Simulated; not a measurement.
# Phonons of LaBi under compression and expansion

LaBi (space group Fm3̄m, No. 225), a = 6.557 Å. Phonons computed with PBEsol in the unnamed code at this volume V and at 0.97 and 1.03 V.

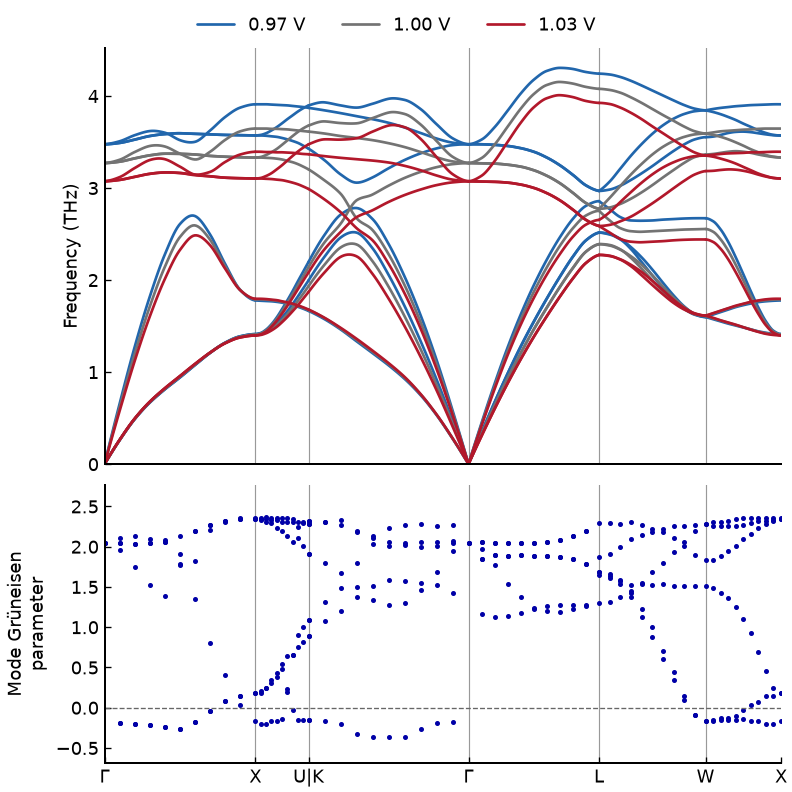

From 97 to 103 % of the volume the highest frequency goes from 4.31 THz to 4.01 THz. Not every branch softens on expansion: branch 1 between K and Γ, about 40 % of the way from K hardens. The lower panel gives the mode Grüneisen parameters, −d ln ω / d ln V, one dot for each branch and wavevector. Their median on this path is 1.83. The lowest, −0.4, is negative: that mode hardens when the crystal expands.

Wall times in the study that this comes from, which may hold more runs than are used here (unnamed code, PBEsol, LaBi, 2 atoms, cutoff 420 eV), all on 4 threads of Arm Neoverse V2, shared host:

| run | k-mesh | q-mesh | runs | wall time |
| --- | --- | --- | --- | --- |
| SCF | 6×6×6 | – | 1 | 1 s |
| cell relaxation | 12×12×12 | – | 2 | 2.9 to 5.8 s each |
| DFPT phonons | 12×12×12 | – | 1 | 15 s |
| DFPT phonons | 12×12×12 | 4×4×4 | 3 | 7 to 8.2 min each |
| SCF | 12×12×12 | – | 2 | 1.6 s each |
